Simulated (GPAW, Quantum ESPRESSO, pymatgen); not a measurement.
# SnSe2: relaxed cells against the measured structure, part 2 of 2

The experiment: a structure determination of SnSe2 (doi:10.1016/0925-8388(92)90566-r, 1992; from the Crystallography Open Database) gives coordinates of symmetry P-3m1 and, in the standard setting, a = 3.8110 Å, c = 6.1360 Å; the temperature isn't stated. Of 3 other database entries left by a screen for date, conditions and known doubts (one for each paper, copies merged, outliers from papers on other subjects dropped), 3 agree within 0.3 % on the edges; their volumes differ by -0.3 to +0.1 %. An edge of 3.811 Å at 300 K is reported in arxiv:1803.05430. The calculations give a static lattice, without the thermal and zero-point expansion that the measured cell holds, so a cell somewhat smaller than measured can be the better one. The base settings aren't converged: a higher cutoff moves the PBE volume by -2.9 %. How near does each level of theory come, and at what cost?

Plane-wave DFT relaxations.

So far, conv a (Å): step 2 (PBE, the base run (Quantum ESPRESSO, GBRV 1.5 ultrasoft)) 3.88; step 3 (PBEsol) 3.82; step 4 (LDA) 3.81.

### 5. vdW-DF-cx

Level of this step: DFT, vdW-DF-cx, plane waves, GBRV 1.5 ultrasoft potentials, scalar-relativistic, no spin, cell and ions relaxed at zero pressure, no thermal or zero-point expansion (Quantum ESPRESSO).

vdW-DF-cx is a nonlocal functional that holds dispersion in the density itself; it runs on the PBE potentials.

The input, pw.in:

```
&control
  calculation = 'vc-relax'
  pseudo_dir = './'
  outdir = './tmp'
  disk_io = 'none'
  tstress = .true.
  tprnfor = .true.
  forc_conv_thr = 3.89e-04
  etot_conv_thr = 1.0e-4
  nstep = 60
/
&system
  ibrav = 0
  nat = 3
  ntyp = 2
  ecutwfc = 40
  ecutrho = 240
  occupations = 'smearing'
  smearing = 'fd'
  degauss = 0.00367
  input_dft = 'vdw-df-cx'
/
&electrons
  conv_thr = 1.5e-08
  mixing_beta = 0.4
  electron_maxstep = 120
/
&ions
/
&cell
  press_conv_thr = 0.15
/
ATOMIC_SPECIES
  Sn 118.710 sn_pbe_v1.4.uspp.F.UPF
  Se 78.971 se_pbe_v1.uspp.F.UPF
CELL_PARAMETERS angstrom
  3.81100000 0.00000000 0.00000000
  -1.90550000 3.30042281 0.00000000
  0.00000000 0.00000000 6.13600000
ATOMIC_POSITIONS crystal
  Sn 0.00000000 0.00000000 0.00000000
  Se 0.33333333 0.66666667 0.24900000
  Se 0.66666667 0.33333333 0.75100000
K_POINTS automatic
  8 8 5 0 0 0
```

Started as:

```
$ OMP_NUM_THREADS=1 mpirun -n 4 pw.x -nk 4 -in pw.in > pw.x.log
```

What it wrote:

```text
[banner, memory and clock lines left out]
Program PWSCF v.7.5 starts

          URL

     IMPORTANT: XC functional enforced from input :
     Exchange-correlation= VDW-DF-CX
                           (   1   4  27   0   1   0   0)
     Any further DFT definition will be discarded
     Please, verify this is what you really want

     Message from routine setup:
     using ibrav=0 with symmetry is DISCOURAGED, use correct ibrav instead

[...]
-0.00000000  -0.00000000   0.00000170           -0.00       -0.00        0.25

     Message from routine punch:
     Nothing written, as per user request (disk_io='none')

     [... timings left out ...]
Note: The following floating-point exceptions are signalling: IEEE_UNDERFLOW_FLAG
Note: The following floating-point exceptions are signalling: IEEE_UNDERFLOW_FLAG
Note: The following floating-point exceptions are signalling: IEEE_UNDERFLOW_FLAG
Note: The following floating-point exceptions are signalling: IEEE_UNDERFLOW_FLAG
[key lines of the parts left out:]
!    total energy              =    -245.85178357 Ry
the Fermi energy is     6.9208 ev
convergence has been achieved in  10 iterations
```

The job ended after 2.5 min (4 MPI ranks of Arm Neoverse V1, shared host; peak memory 0.54 GiB; 9.9 min of CPU time).

Conventional cell: a = 3.8343 Å (+0.61 %), c = 6.0572 Å (-1.29 %); volume 25.707 Å³ an atom.

vdW-DF-cx: volume error -0.1 %, against +10.1 % for PBE; the edges move by 7.19 % at most.

### 6. PBE, fixed cell

Holding the measured cell shows how hard the functional pushes on it, and relaxing the atoms shows whether the given positions are at rest.

pw.in, as its differences from that of step 5:

```diff
@@ -1,3 +1,3 @@
 &control
-  calculation = 'vc-relax'
+  calculation = 'relax'
   pseudo_dir = './'
@@ -20,3 +20,2 @@
   degauss = 0.00367
-  input_dft = 'vdw-df-cx'
 /
@@ -28,5 +27,2 @@
 &ions
-/
-&cell
-  press_conv_thr = 0.15
 /
```

What it wrote:

```text
[banner, memory and clock lines left out]
Program PWSCF v.7.5 starts

          URL

     Message from routine setup:
     using ibrav=0 with symmetry is DISCOURAGED, use correct ibrav instead

     G-vector sticks info

     bravais-lattice index     =            0
     lattice parameter (alat)  =       7.2017  a.u.
     unit-cell volume          =     520.8234 (a.u.)^3
     number of atoms/cell      =            3
[...]
End of BFGS Geometry Optimization

     Final energy             =    -246.5132459004 Ry

     File ./tmp/pwscf.bfgs deleted, as requested
Begin final coordinates

ATOMIC_POSITIONS (crystal)
[...]
Se               0.3333333300        0.6666666700        0.2615441950
Se               0.6666666700        0.3333333300        0.7384558050
End final coordinates

     Message from routine punch:
     Nothing written, as per user request (disk_io='none')

     [... timings left out ...]
[key lines of the parts left out:]
!    total energy              =    -246.51324590 Ry
the Fermi energy is     7.0103 ev
convergence has been achieved in   4 iterations
```

Elapsed: 36 s, on 4 MPI ranks; peak memory 0.39 GiB.

Fixed cell: the pressure is +2.6 GPa, so this level wants a larger cell; atoms move by 0.077 Å at most.

### 7. rVV10

rVV10 joins a stiff exchange to a nonlocal correlation term; it runs on the PBE potentials.

pw.in, as its differences from that of step 6:

```diff
@@ -1,3 +1,3 @@
 &control
-  calculation = 'relax'
+  calculation = 'vc-relax'
   pseudo_dir = './'
@@ -20,2 +20,3 @@
   degauss = 0.00367
+  input_dft = 'rvv10'
 /
@@ -27,2 +28,5 @@
 &ions
+/
+&cell
+  press_conv_thr = 0.15
 /
```

What it wrote:

```text
[banner, memory and clock lines left out]
Program PWSCF v.7.5 starts

          URL

     IMPORTANT: XC functional enforced from input :
     Exchange-correlation= RVV10
                           (   1   4  13   4  26   0   0)
     Any further DFT definition will be discarded
     Please, verify this is what you really want

     Message from routine setup:
     using ibrav=0 with symmetry is DISCOURAGED, use correct ibrav instead

     G-vector sticks info
[...]
Total force =     0.000063     Total SCF correction =     0.000001

     Computing stress (Cartesian axis) and pressure

          total   stress  (Ry/bohr**3)                   (kbar)     P=        0.19
[...]
-0.00000000   0.00000134  -0.00000000           -0.00        0.20       -0.00
  -0.00000000  -0.00000000   0.00000122           -0.00       -0.00        0.18

     Message from routine punch:
     Nothing written, as per user request (disk_io='none')

     [... timings left out ...]
[key lines of the parts left out:]
!    total energy              =    -247.14831365 Ry
the Fermi energy is     6.5024 ev
convergence has been achieved in  11 iterations
```

Elapsed: 2.3 min, on 4 MPI ranks; peak memory 0.59 GiB; 9.3 min of CPU time.

Conventional cell: a = 3.9348 Å (+3.25 %), c = 6.0251 Å (-1.81 %); volume 26.928 Å³ an atom.

rVV10: volume error +4.7 %, against +10.1 % for PBE; the edges move by 7.68 % at most.

### 8. LDA (GPAW)

Another program, GPAW, with other potentials tests how much of the LDA result belongs to the implementation.

An ASE script drives it: GPAW 26.7.0, plane waves to 700 eV, k-mesh 8×8×5, Fermi–Dirac 0.05 eV, symmetry fixed, BFGS on atoms and cell to 0.01 eV/Å.

Started as:

```
$ OMP_NUM_THREADS=1 mpirun -n 4 gpaw python run.py > run.log
```

What it wrote:

```text
Step     Time          Energy          fmax
BFGS:    0 --:--:--      -14.005821        0.448689
BFGS:    1 --:--:--      -14.011952        0.365175
BFGS:    2 --:--:--      -14.023798        0.160153
[...]
BFGS:   11 --:--:--      -14.039606        0.045246
BFGS:   12 --:--:--      -14.039782        0.006389
converged: True
cell: [  3.79784   3.79784   5.88779  90.       90.      120.     ]
pressure (GPa): 0.013
```

Conventional cell: a = 3.7978 Å (-0.35 %), c = 5.8878 Å (-4.05 %); volume 24.515 Å³ an atom.

LDA (GPAW): volume error -4.7 %, against -5.7 % for LDA; the edges move by 1.61 % at most; the base run's own cutoff isn't converged, which accounts for part at most of it.

### 9. PBE-D3(BJ)

A dispersion term is added to PBE, to see how much it pulls the cell in.

pw.in, as its differences from that of step 7:

```diff
@@ -20,3 +20,5 @@
   degauss = 0.00367
-  input_dft = 'rvv10'
+  vdw_corr = 'dft-d3'
+  dftd3_version = 4
+  dftd3_threebody = .false.
 /
```

Started as:

```
$ OMP_NUM_THREADS=1 mpirun -n 4 pw.x -nk 4 -in pw.in > pw.x.log
```

What it wrote:

```text
[banner, memory and clock lines left out]
Program PWSCF v.7.5 starts

          URL

     Message from routine setup:
     using ibrav=0 with symmetry is DISCOURAGED, use correct ibrav instead

     G-vector sticks info

     bravais-lattice index     =            0
     lattice parameter (alat)  =       7.2017  a.u.
     unit-cell volume          =     520.8234 (a.u.)^3
     number of atoms/cell      =            3
[...]
Computing stress (Cartesian axis) and pressure

          total   stress  (Ry/bohr**3)                   (kbar)     P=        0.34
[...]
-0.00000000  -0.00000007  -0.00000000           -0.00       -0.01       -0.00
  -0.00000000  -0.00000000   0.00000699           -0.00       -0.00        1.03

     Message from routine punch:
     Nothing written, as per user request (disk_io='none')

     [... timings left out ...]
Note: The following floating-point exceptions are signalling: IEEE_UNDERFLOW_FLAG
[key lines of the parts left out:]
!    total energy              =    -246.59329039 Ry
the Fermi energy is     7.2286 ev
convergence has been achieved in  10 iterations
```

Elapsed: 1.7 min, on 4 MPI ranks; peak memory 0.44 GiB.

Conventional cell: a = 3.8428 Å (+0.83 %), c = 5.9703 Å (-2.70 %); volume 25.450 Å³ an atom.

PBE-D3(BJ): volume error -1.1 %, against +10.1 % for PBE; the edges move by 8.52 % at most.

### 10. Side by side

```csv
run,Δa (%),Δc (%),c/a,ΔV (%),largest atom shift from the start (Å),wall time
PBE,+1.73,+6.36,1.6833,+10.1,0.033,1.7 min
PBEsol,+0.22,-0.14,1.6043,+0.3,0.061,1.9 min
LDA,-0.06,-5.56,1.5213,-5.7,0.131,1.7 min
vdW-DF-cx,+0.61,-1.29,1.5797,-0.1,0.086,2.5 min
rVV10,+3.25,-1.81,1.5312,+4.7,0.110,2.3 min
LDA (GPAW),-0.35,-4.05,1.5503,-4.7,0.108,–
PBE-D3(BJ),+0.83,-2.70,1.5536,-1.1,0.105,1.7 min
```

The measured c/a is 1.6101. Shifts are changes of fractional coordinates times the final cell. Quantum ESPRESSO times are on 4 MPI ranks of Arm Neoverse V1, shared host.

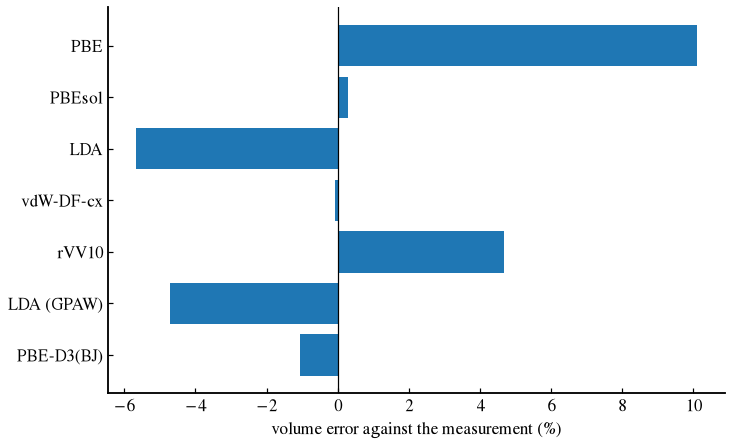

Volume error of each run; bars to the left are cells smaller than measured.

### 11. Outcome

```json
{"measured volume": "25.726 Å³ an atom", "range over the levels shown, base settings": "-5.7 to +10.1 %", "a, vdW-DF-cx": "3.8343 Å (measured 3.8110 Å)", "c, vdW-DF-cx": "6.0572 Å (measured 6.1360 Å)"}
```

In words: Among the levels shown here at base settings, second runs of a level in another program or with other potentials apart, nearest the measured volume is vdW-DF-cx (-0.1 %) and furthest PBE (+10.1 %). Thermal and zero-point motion add to the measured volume, from a few tenths of a percent in stiff or open networks to a few percent in soft salts, soft metals and crystals of the lightest elements, and a static lattice lacks it, so the fair target lies somewhat below the measured value, by an amount that wasn't calculated. The other entries differ from the reference by up to 0.3 % in volume. The order among levels that lie close together is therefore not settled, and convergence was looked at for the base level at most. LDA and PBE bracket the measured volume, as they mostly do. Dispersion changes the volume by -11.2 points in PBE-D3(BJ). LDA (GPAW) lands +1.0 points from the LDA run in Quantum ESPRESSO (single edges by up to 1.5 %); the base run's own cutoff isn't converged, which accounts for part at most of it. The error isn't isotropic: the best volume hides -1.3 % on c and +0.6 % on a. The c edge, +6.4 % in PBE, looks held by weak forces. There a level without dispersion stops on a nearly flat energy surface, and one that lands near the measurement does so by cancelling errors. The levels differ most on c (a spread of 11.9 points, against 3.3 on a), the soft direction of this structure. A further PBE run with a higher cutoff moved an edge by 2.29 % and the volume by -2.9 %, so the base settings aren't converged to better than that, and agreement or rank within it isn't safe. The structure is made of layers or chains that weak forces hold together. Along that direction a level without dispersion stops on a nearly flat energy surface, so its cell there is poorly defined and sensitive to settings. Among the Quantum ESPRESSO levels shown, wall times run from 1.7 min (LDA) to 2.5 min (vdW-DF-cx); they depend on the number of relaxation steps and on a shared host as well as on the functional. The series held 11 more runs that this account leaves out, of which 2 used unsound settings on purpose. Further levels at base settings are among them, so «nearest», «furthest» and the ranges hold for the levels shown alone.

[Logs are printed without paths, hosts, clocks, repeated set-up lines and the standing remarks that a program may print on its own settings, such as how far it seeks lower states.]

[Hosts, paths, dates, database ids (printed as entryN), source tags and the programs' standing remarks are cut or masked in the printed files.]

[Quantum ESPRESSO's closing line is left out.]
